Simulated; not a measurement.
# CdTe: crystal structure

CdTe, hexagonal, space group P6₃mc (No. 186), a = 4.524 Å and c = 7.428 Å. Cell and atoms were relaxed with LDA.

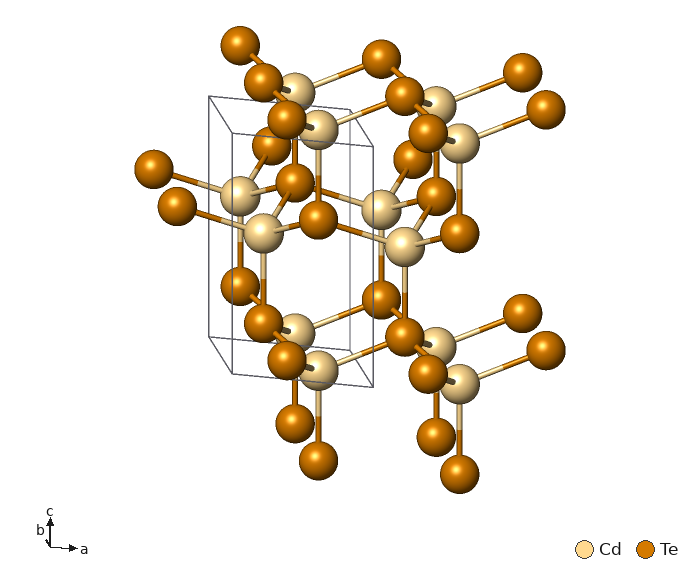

Thin lines mark the conventional cell. Atoms beyond the cell are drawn where they complete the neighbours of those inside.

Each Cd has four Te neighbours, 2.77–2.78 Å away, at the corners of a regular tetrahedron. The CdTe₄ tetrahedra share corners with one another. Each Te is bound to four Cd. Taken together, the bonds run through the whole crystal in three dimensions.

With 2 formula units in a cell of 131.7 Å³ the density is 6.05 g/cm³.

The run (cell relaxation, LDA, CdTe, 4 atoms, k-mesh 9×9×4, cutoff 420 eV) took 18 s on 4 threads of Arm Neoverse V2, shared host.
